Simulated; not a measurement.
# C(101) (P6/mmm bulk, slab 7 Å thick) with one P in place of C in a 3 × 1 cell: relaxation and tunnelling images

The task: relax C(101) (P6/mmm bulk, slab 7 Å thick) with one P in place of C in a 3 × 1 cell and compute the vacuum tail of its states by energy, as an STM tip samples it.

Computed with an electronic-structure code (DFT PBE, scalar-relativistic, plane waves, PAW, unless a step's input says otherwise).

### 1 Starting point

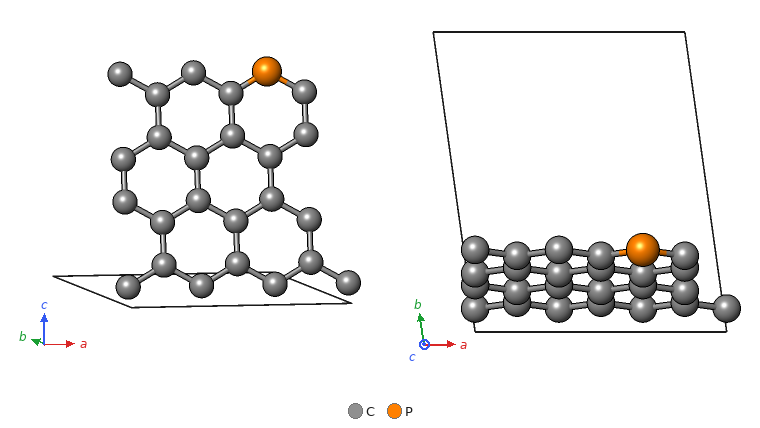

Start, viewed from the side (left, normal up) and from above (right); carbon grey, phosphorus orange; 1×1 surface cells, with atoms on the cell's edges repeated; the outline under the slab is one cell, and the vacuum is left out.

Structure file:

```cif
data_structure
_symmetry_space_group_name_H-M 'P1'
_symmetry_Int_Tables_number 1
_cell_length_a 7.3685
_cell_length_b 8.8706
_cell_length_c 23.8794
_cell_angle_alpha 90.000
_cell_angle_beta 90.000
_cell_angle_gamma 97.958
_cell_volume 1545.80
loop_
_atom_site_label
_atom_site_type_symbol
_atom_site_symmetry_multiplicity
_atom_site_Wyckoff_symbol
_atom_site_fract_x
_atom_site_fract_y
_atom_site_fract_z
_atom_site_occupancy
C1 C 1 a 0.01303 0.07817 0.35596 1
C2 C 1 a 0.34636 0.07817 0.35596 1
C3 C 1 a 0.67969 0.07817 0.35596 1
C4 C 1 a 0.18295 0.09771 0.38476 1
C5 C 1 a 0.51628 0.09771 0.38476 1
C6 C 1 a 0.84962 0.09771 0.38476 1
C7 C 1 a 0.18946 0.13679 0.44238 1
C8 C 1 a 0.52280 0.13679 0.44238 1
C9 C 1 a 0.85613 0.13679 0.44238 1
C10 C 1 a 0.02606 0.15633 0.47119 1
C11 C 1 a 0.35939 0.15633 0.47119 1
C12 C 1 a 0.69272 0.15633 0.47119 1
C13 C 1 a 0.03257 0.19541 0.52881 1
C14 C 1 a 0.36590 0.19541 0.52881 1
C15 C 1 a 0.69924 0.19541 0.52881 1
C16 C 1 a 0.20249 0.21495 0.55762 1
C17 C 1 a 0.53583 0.21495 0.55762 1
C18 C 1 a 0.86916 0.21495 0.55762 1
C19 C 1 a 0.20901 0.25404 0.61524 1
C20 C 1 a 0.54234 0.25404 0.61524 1
C21 C 1 a 0.87567 0.25404 0.61524 1
C22 C 1 a 0.04560 0.27358 0.64404 1
C23 C 1 a 0.37893 0.27358 0.64404 1
P1 P 1 a 0.71226 0.27358 0.64404 1
```

Slab cut from the bulk at the bulk's listed lattice constants, lower half held.

### 2 Relaxing the atoms

Input file input.yaml:

```yaml
crystal:
  lattice:
    - [7.36851048, 0.0, 0.0]
    - [-1.22808508, 8.78520362, 0.0]
    - [0.0, 0.0, 23.8793819664]
  atoms:
    - { symbol: C, position: [0.0130275267, 0.07816516, 0.3559556111] }
    - { symbol: C, position: [0.34636086, 0.07816516, 0.3559556111] }
    - { symbol: C, position: [0.6796941933, 0.07816516, 0.3559556111] }
    - { symbol: C, position: [0.1829510767, 0.09770645, 0.384764493] }
    - { symbol: C, position: [0.51628441, 0.09770645, 0.384764493] }
    - { symbol: C, position: [0.8496177433, 0.09770645, 0.384764493] }
    - { symbol: C, position: [0.1894648367, 0.13678904, 0.4423822465] }
    - { symbol: C, position: [0.52279817, 0.13678904, 0.4423822465] }
    - { symbol: C, position: [0.8561315033, 0.13678904, 0.4423822465] }
    - { symbol: C, position: [0.0260550567, 0.15633033, 0.471191118] }
    - { symbol: C, position: [0.35938839, 0.15633033, 0.471191118] }
    - { symbol: C, position: [0.6927217233, 0.15633033, 0.471191118] }
    - { symbol: C, position: [0.0325688167, 0.19541291, 0.528808882] }
    - { symbol: C, position: [0.36590215, 0.19541291, 0.528808882] }
    - { symbol: C, position: [0.6992354833, 0.19541291, 0.528808882] }
    - { symbol: C, position: [0.2024923667, 0.2149542, 0.5576177535] }
    - { symbol: C, position: [0.5358257, 0.2149542, 0.5576177535] }
    - { symbol: C, position: [0.8691590333, 0.2149542, 0.5576177535] }
    - { symbol: C, position: [0.20900613, 0.25403678, 0.615235507] }
    - { symbol: C, position: [0.5423394633, 0.25403678, 0.615235507] }
    - { symbol: C, position: [0.8756727967, 0.25403678, 0.615235507] }
    - { symbol: C, position: [0.0455963467, 0.27357807, 0.6440443889] }
    - { symbol: C, position: [0.37892968, 0.27357807, 0.6440443889] }
    - { symbol: P, position: [0.7122630133, 0.27357807, 0.6440443889] }
basis:
  ecutwfc: 600.0
  fft_grid_basis: typed
kpoints:
  mp_grid: { grid: [4, 3, 1] }
hamiltonian:
  xc: pbe
  pseudopotentials: { kind: paw }
scf:
  occupations: { method: gaussian, width: 0.1 }
output:
  forces: true
  eigenvalues: true
efield:
  axis: 3
  dipole_correction: true
  ramp_width: 0.04
relax:
  adjacent_minimum: "off"
  f_tol: 0.04
  max_steps: 40
  constraints: [{ sites: [0, 1, 2, 3, 4, 5, 6, 7, 8, 9, 10, 11] }]
```

Command:

```bash
dft run input.yaml --threads 4 --pin off --max-ram 8847MiB --backend cpu --events-out ev --progress --plain --runs-dir out
```

Log:

```text
Warning: RAYON_NUM_THREADS=4 ignored (pool sized by the plan → 4); use --threads N
Engine: dft, aarch64-unknown-linux-gnu
Pseudopotentials: kind: paw
Pseudopotential: C, paw, valence charge 4, recommended cutoff 420 eV (normal), C.paw
Pseudopotential: P, paw, valence charge 5, recommended cutoff 420 eV (normal), P.paw
Functional definition: PBE
  parameter kappa = 0.804
  parameter beta = 0.06672455060314922
  exchange = pbe_x(kappa = kappa, mu = beta*pi^2/3)
  correlation = pbe_c(beta = beta)
Crystal: 24 atoms, lattice volume = 1545.805 Å³
Basis set: ecut = 600 eV, 51639 PW (Γ), exchange–correlation on 120×144×384 points (8 copies of the dense FFT grid, shifted against one another)
Bands: 73, of which v1, the nominal top of the filled ones, is band 49 counted from 1 (48 counted from 0)
Symmetry: 1 space group operations
Space group: P1 (ITA 1), of the structure as read, at distance tolerance 1.2e-4 Å
k-points: 7 of 12 (time reversal used)
Non-local potential: C, projectors of the file, l = 0: 2, l = 1: 2, l = 2: 1
Non-local potential: P, projectors of the file, l = 0: 2, l = 1: 2, l = 2: 2
PAW form: soft (Blöchl's): semilocal exchange-correlation on the pseudo side does not see the compensation charge
PAW one-centre angular grid: C, 110 points (default); XC on 64 Gauss nodes
PAW one-centre angular grid: P, 110 points (default); XC on 64 Gauss nodes
Initial density: superposition of atomic densities (neutral atoms: chi_scale 0, normalization atom), corrected by the library's trained network
Initial wavefunctions: pseudopotential atomic-orbital guess
Functional: x = pbe(κ = 0.804, μ = 0.2195149727645171), c = pbe(β = 0.06672455060314922)
SCF iter   1: F=—  HF=-6504.402970 eV  |F-HF|=—  |Δ(HF+E_count)|=         —  Δρ=1.33e-2  dr2=8.11e0  ethr=1.77e-3  p=0.059 e·Å  D=6.86e-3 V/Å  ΔV_dip=-0.16 eV  dr2_dipole=1.89e0  V_vac-E_F(+/−)=6.41/6.58 eV  ⟨swp⟩=16.7  Hψ=4142  notcnv=0  defer=82
efield: sawtooth ramp at fractional position 0.9800 (placed from the atoms, in the widest stretch of the axis that holds none; the zero of the levels goes with the place), width 0.0400; the density the first Hamiltonian is built on has a dipole p = 0.059 e·Å; the dipole correction subtracts the counter field D = 6.86e-3 V/Å, which shifts the + side's vacuum level by -0.16 eV against the − side's; the planar-averaged density in the ramp window peaks in size at 1.9e-5 e/Å³
preconditioner: auto → LDOS  [metal: Δε(μ)=0.038 eV  Ē_g=12.845 eV  σ=0.100 eV  W_gap=0.21  n_scr=120 (ndim 8)  ℏωp=9.3 eV  f_vac=0.775  D(μ)=21.51/eV (n_scr^D=104)  β→1.0]
SCF iter   2: F=—  HF=-6504.192249 eV  |F-HF|=—  |Δ(HF+E_count)|=   2.11e-1  Δρ=6.38e-3  dr2=1.21e0  ethr=1.77e-3  p=0.034 e·Å  D=4.01e-3 V/Å  ΔV_dip=-0.10 eV  dr2_dipole=6.85e-2  V_vac-E_F(+/−)=6.27/6.36 eV  ⟨swp⟩=3.1  Hψ=956  notcnv=0  defer=116
SCF iter   3: F=—  HF=-6504.097235 eV  |F-HF|=—  |Δ(HF+E_count)|=   9.50e-2  Δρ=4.25e-3  dr2=5.79e-1  ethr=1.25e-3  p=-0.004 e·Å  D=-4.29e-4 V/Å  ΔV_dip=0.01 eV  dr2_dipole=8.45e-2  V_vac-E_F(+/−)=6.20/6.19 eV  ⟨swp⟩=2.7  Hψ=753  notcnv=0  defer=116
SCF iter   4: F=—  HF=-6504.079291 eV  |F-HF|=—  |Δ(HF+E_count)|=   1.79e-2  Δρ=2.75e-3  dr2=2.19e-1  ethr=5.97e-4  p=-0.024 e·Å  D=-2.82e-3 V/Å  ΔV_dip=0.07 eV  dr2_dipole=6.57e-3  V_vac-E_F(+/−)=6.22/6.15 eV  ⟨swp⟩=1.1  Hψ=396  notcnv=0  defer=116
SCF iter   5: F=—  HF=-6504.066000 eV  |F-HF|=—  |Δ(HF+E_count)|=   1.33e-2  Δρ=1.94e-3  dr2=1.22e-1  ethr=2.26e-4  p=-0.049 e·Å  D=-5.68e-3 V/Å  ΔV_dip=0.14 eV  dr2_dipole=2.12e-3  V_vac-E_F(+/−)=6.22/6.08 eV  ⟨swp⟩=1.1  Hψ=396  notcnv=0  defer=116
SCF iter   6: F=—  HF=-6504.052082 eV  |F-HF|=—  |Δ(HF+E_count)|=   1.39e-2  Δρ=8.36e-4  dr2=2.79e-2  ethr=1.25e-4  p=-0.069 e·Å  D=-8.13e-3 V/Å  ΔV_dip=0.19 eV  dr2_dipole=7.31e-4  V_vac-E_F(+/−)=6.19/6.00 eV  ⟨swp⟩=1.1  Hψ=589  notcnv=0  defer=116
SCF iter   7: F=—  HF=-6504.048383 eV  |F-HF|=—  |Δ(HF+E_count)|=   3.70e-3  Δρ=5.16e-4  dr2=7.95e-3  ethr=2.87e-5  p=-0.071 e·Å  D=-8.29e-3 V/Å  ΔV_dip=0.20 eV  dr2_dipole=2.69e-4  V_vac-E_F(+/−)=6.19/5.99 eV  ⟨swp⟩=2.0  Hψ=561  notcnv=0  defer=116
SCF iter   8: F=—  HF=-6504.047651 eV  |F-HF|=—  |Δ(HF+E_count)|=   7.32e-4  Δρ=3.53e-4  dr2=4.60e-3  ethr=8.20e-6  p=-0.058 e·Å  D=-6.77e-3 V/Å  ΔV_dip=0.16 eV  dr2_dipole=9.25e-4  V_vac-E_F(+/−)=6.19/6.03 eV  ⟨swp⟩=2.0  Hψ=667  notcnv=0  defer=116
SCF iter   9: F=—  HF=-6504.047545 eV  |F-HF|=—  |Δ(HF+E_count)|=   1.06e-4  Δρ=1.60e-4  dr2=6.27e-4  ethr=4.75e-6  p=-0.055 e·Å  D=-6.38e-3 V/Å  ΔV_dip=0.15 eV  dr2_dipole=8.11e-5  V_vac-E_F(+/−)=6.19/6.04 eV  ⟨swp⟩=1.0  Hψ=395  notcnv=0  defer=116
SCF iter  10: F=—  HF=-6504.047594 eV  |F-HF|=—  |Δ(HF+E_count)|=   4.92e-5  Δρ=9.86e-5  dr2=2.50e-4  ethr=6.46e-7  p=-0.051 e·Å  D=-5.98e-3 V/Å  ΔV_dip=0.14 eV  dr2_dipole=3.31e-5  V_vac-E_F(+/−)=6.20/6.05 eV  ⟨swp⟩=2.3  Hψ=650  notcnv=0  defer=116
SCF iter  11: F=—  HF=-6504.047590 eV  |F-HF|=—  |Δ(HF+E_count)|=   4.65e-6  Δρ=5.38e-5  dr2=8.80e-5  ethr=2.57e-7  p=-0.050 e·Å  D=-5.85e-3 V/Å  ΔV_dip=0.14 eV  dr2_dipole=1.72e-5  V_vac-E_F(+/−)=6.20/6.06 eV  ⟨swp⟩=2.3  Hψ=654  notcnv=0  defer=116
SCF iter  12: F=-6504.047587 eV  HF=-6504.047592 eV  |F-HF|=4.65e-6  |Δ(HF+E_count)|=   1.85e-6  Δρ=2.48e-5  dr2=1.49e-5  ethr=4.12e-8  p=-0.050 e·Å  D=-5.81e-3 V/Å  ΔV_dip=0.14 eV  dr2_dipole=1.36e-7  V_vac-E_F(+/−)=6.20/6.06 eV  ⟨swp⟩=26.6  Hψ=4502  notcnv=0
SCF 1 converged in 12 iterations: F = -6504.047587 eV  dr2 = 1.49e-5
relax step   1: F+E_penalty+E_count = -6504.04758692 eV  Δ(F+E_penalty+E_count) = +0.000e0 eV  max|allowed force component| = 2.264e1 eV/Å  Δτ_max = 0.0000 Å  (12 SCF iters, dr2 threshold 4.00e-5 eV, accepted)
[... from here on, the SCF cycles and remarks between the steps are left out ...]
relax step   2: F+E_penalty+E_count = -6507.48150236 eV  Δ(F+E_penalty+E_count) = -3.434e0 eV  max|allowed force component| = 1.265e1 eV/Å  Δτ_max = 0.1486 Å  (10 SCF iters, dr2 threshold 1.00e-4 eV, accepted)
relax step   3: F+E_penalty+E_count = -6509.26462935 eV  Δ(F+E_penalty+E_count) = -1.783e0 eV  max|allowed force component| = 4.387e0 eV/Å  Δτ_max = 0.1925 Å  (9 SCF iters, dr2 threshold 1.00e-4 eV, accepted)
relax step   4: F+E_penalty+E_count = -6509.57601028 eV  Δ(F+E_penalty+E_count) = -3.114e-1 eV  max|allowed force component| = 1.638e0 eV/Å  Δτ_max = 0.1757 Å  (10 SCF iters, dr2 threshold 1.00e-4 eV, accepted)
relax step   5: F+E_penalty+E_count = -6509.53221766 eV  Δ(F+E_penalty+E_count) = +4.379e-2 eV  max|allowed force component| = 1.455e0 eV/Å  Δτ_max = 0.2000 Å  (7 SCF iters, dr2 threshold 1.00e-4 eV, rejected (line search))
relax step   6: F+E_penalty+E_count = -6509.71727384 eV  Δ(F+E_penalty+E_count) = -1.413e-1 eV  max|allowed force component| = 6.119e-2 eV/Å  Δτ_max = 0.0453 Å  (13 SCF iters, accepted)
relax step   7: F+E_penalty+E_count = -6509.71782660 eV  Δ(F+E_penalty+E_count) = -5.528e-4 eV  max|allowed force component| = 1.436e-2 eV/Å  Δτ_max = 0.0139 Å  (10 SCF iters, accepted)
SCF converged after 10 iterations
Free energy (F): -6509.717827 eV
Harris-Foulkes:  -6509.717827 eV  (|F-HF|=4.20e-8)
Internal energy: -6509.641990 eV  (E = F + TS)
E sigma→0 (E₀):  -6509.679908 eV
Entropy (-TS):   -0.075837 eV (-3.160 meV/atom)
Fermi energy:    -3.747497 eV
Dipole field:    D = 0.031121 V/Å  (p = 0.265853 e·Å, saw-weighted, corrected)
Work function:   Φ+ = 5.3050 eV   Φ− = 6.0481 eV
Levels:          The Fermi level and band energies are counted from a zero that moves with the ramp; work functions are not
--- Per-component energies (eV) ---
  E_band       = -1159.504666
  E_kinetic    = 2136.073695
  E_local      = -34702.491273  (includes V_loc(G=0)·N_el)
  E_nonlocal   = 668.522518
  E_hartree    = 16155.841688
  E_xc         = -1154.779378
  E_vxc        = -1412.610573  (∫ρ·V_xc dr)
  E_paw        = -2851.641783  (= ΣΔE_a)
  E_vpaw       = -160.499980  (= ΣTr[D̂ρ^β])
  E_aug_tail   = 0.000030  (compensation charges beyond the density's cutoff)
  E_efield     = 0.004137  (sawtooth field / dipole correction)
  E_vefield    = -0.195893  (∫n·V_field dr)
  E_ewald      = 13238.828377
  E_smearing   = -0.075837  (= −TS)
  E_closure    = -0.000000  (closes the sum)
  Σ components = -6509.717827   (vs F -6509.717827, Δ=0.00e0)
--- Forces (eV/Å), atoms counted from 1 ---
  atom   1  C     -0.04078069     0.43520627     1.76809308
  atom   2  C      0.04077709     0.43455394     1.76835174
  atom   3  C      0.00000651     0.42452424     1.72647838
  atom   4  C     -0.00000772    -0.75915685    -3.04992905
  atom   5  C     -0.04621583    -0.75187929    -3.02070646
  atom   6  C      0.04621969    -0.75136254    -3.02076794
  atom   7  C      0.00005457     0.30411219     1.24588791
  atom   8  C     -0.01824491     0.32695412     1.33307130
  atom   9  C      0.01819923     0.32482476     1.33363927
  atom  10  C      0.15159685     0.02758015     0.06138220
  atom  11  C     -0.15155789     0.03026185     0.06071018
  atom  12  C     -0.00006891    -0.04283672    -0.21660292
  atom  13  C      0.00368035     0.00031900    -0.00499692
  atom  14  C     -0.00364497    -0.00039721    -0.00479058
  atom  15  C     -0.00001939     0.00182584     0.00555990
  atom  16  C     -0.00001298    -0.00322419    -0.01296531
  atom  17  C     -0.00125125     0.00144572     0.00875284
  atom  18  C      0.00121128     0.00162545     0.00884901
  atom  19  C      0.00000692    -0.00483156     0.00054753
  atom  20  C      0.00896594    -0.00441629    -0.01090208
  atom  21  C     -0.00864389    -0.00689782    -0.01022864
  atom  22  C      0.01422034     0.00510921     0.01184918
  atom  23  C     -0.01436174     0.00720703     0.01157858
  atom  24  P     -0.00013005    -0.00044337     0.00711095
  max |Σ_I F_I| component: 1.04e-4 eV/Å
--- Band table (eV; the first three rows and the last of 7) ---
  k-point 0: bands = ["-22.7218", "-21.6763", "-20.8223", "-20.7395", "-20.1360", "-19.8668", "-19.5582", "-18.3694", "-18.3588", "-18.0610", "-16.6737", "-16.5307", "-15.3181", "-15.2823", "-14.9703", "-14.1520", "-14.1238", "-13.0110", "-12.9208", "-12.7311", "-12.7137", "-11.9833", "-11.6126", "-11.6092", "-10.8383", "-10.7589", "-10.7136", "-9.6421", "-9.6339", "-9.6086", "-9.5558", "-8.8096", "-8.5211", "-8.5015", "-8.4435", "-8.0854", "-7.5524", "-7.3094", "-7.1707", "-6.5951", "-6.5931", "-6.5742", "-6.0378", "-5.8544", "-4.2927", "-4.2848", "-4.0379", "-3.9840", "-3.9026", "-3.8868", "-3.6095", "-2.5874", "-2.2764", "-1.2094", "-0.4330", "-0.4135", "0.0215", "0.6768", "0.8650", "1.1681", "1.2032", "1.4578", "1.6499", "2.0440", "2.2249", "2.2487", "2.3538", "2.3753", "2.6480", "2.7911", "2.8238", "2.9548", "2.9696"]
[... 3 lines left out ...]
--- Relaxed structure (7 steps of the walk, 6 accepted, 0 SCFs on fresh bases) ---
  F+E_penalty+E_count = -6509.71782660 eV   max|allowed force component| = 1.436e-2 eV/Å
  atoms:
    - { symbol: C, position: [0.0130275267, 0.07816516000000001, 0.35595561110000007] }
    - { symbol: C, position: [0.34636086000000005, 0.07816516000000001, 0.35595561110000007] }
    - { symbol: C, position: [0.6796941933, 0.07816516000000001, 0.35595561110000007] }
    - { symbol: C, position: [0.1829510767, 0.09770645, 0.384764493] }
    - { symbol: C, position: [0.51628441, 0.09770645, 0.384764493] }
    - { symbol: C, position: [0.8496177433, 0.09770645, 0.384764493] }
    - { symbol: C, position: [0.18946483670000003, 0.13678904000000003, 0.44238224650000013] }
    - { symbol: C, position: [0.5227981700000001, 0.13678904000000003, 0.44238224650000013] }
    - { symbol: C, position: [0.8561315033, 0.13678904000000003, 0.44238224650000013] }
    - { symbol: C, position: [0.0260550567, 0.15633033, 0.4711911180000001] }
    - { symbol: C, position: [0.35938839, 0.15633033, 0.4711911180000001] }
    - { symbol: C, position: [0.6927217233000001, 0.15633033, 0.4711911180000001] }
    - { symbol: C, position: [0.03307497773430517, 0.1965940641979089, 0.5296498482188015] }
    - { symbol: C, position: [0.3658112269177175, 0.19672254685280122, 0.5296377509877349] }
    - { symbol: C, position: [0.6993795105988936, 0.19627884349890803, 0.529172075954988] }
    - { symbol: C, position: [0.20282985077152693, 0.2169782169856076, 0.5587591211674904] }
    - { symbol: C, position: [0.5364941906168555, 0.21629849147897454, 0.5577308858184752] }
    - { symbol: C, position: [0.8688897174258351, 0.21600705752273555, 0.5577581926794937] }
    - { symbol: C, position: [0.20986508547939367, 0.25919259708908104, 0.619018176494476] }
    - { symbol: C, position: [0.535355879418703, 0.25725093845353364, 0.6159873137558498] }
    - { symbol: C, position: [0.8836125233366473, 0.25656362542077743, 0.6160522979168295] }
    - { symbol: C, position: [0.04554247495920701, 0.27610545160483413, 0.6437175197242561] }
    - { symbol: C, position: [0.3799303633098744, 0.27673319095815785, 0.6436579356708592] }
    - { symbol: P, position: [0.7150458536540522, 0.29027349601984637, 0.6637297585136622] }
```

It took 6 min on 4 threads of Arm Neoverse V1, shared host; peak memory 4.2 GiB.

Relaxation path:

```csv
step,energy from step 1 (eV/cell),largest force component (eV/Å)
1,0.0000,22.6410
2,-3.4339,12.6504
3,-5.2170,4.3868
4,-5.5284,1.6383
5,-5.4846,1.4546
6,-5.6697,0.0612
7,-5.6702,0.0144
```

Step 1 is the start. Step 5 was tried and not accepted.

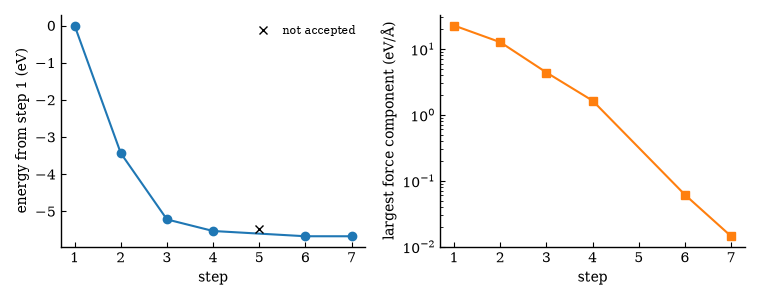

Energy and largest force along the relaxation.

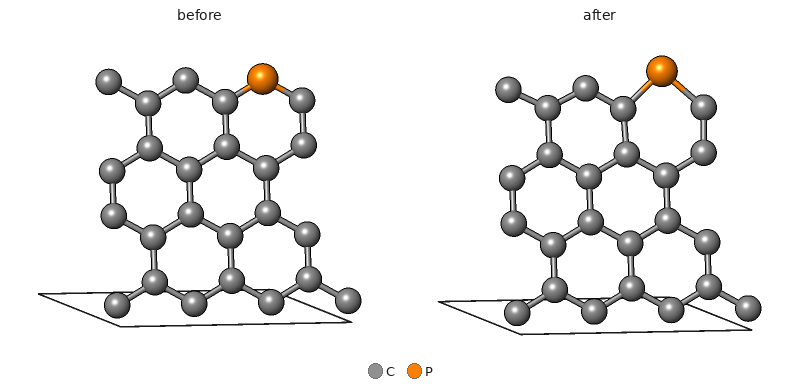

Before and after, at one scale.

The cell repeats along c, and a dipole correction in the vacuum removes the field between the copies.

Atoms 1, 2, 3, 4, 5, 6, 7, 8, 9, 10, 11, 12 (counted from 1; the input counts from 0) are held at their places.

Read from this run: work function 5.31 eV (top face), 6.05 eV (bottom face); dipole along +c 0.266 e·Å per cell.

(Part 1 of 2 ends here.)
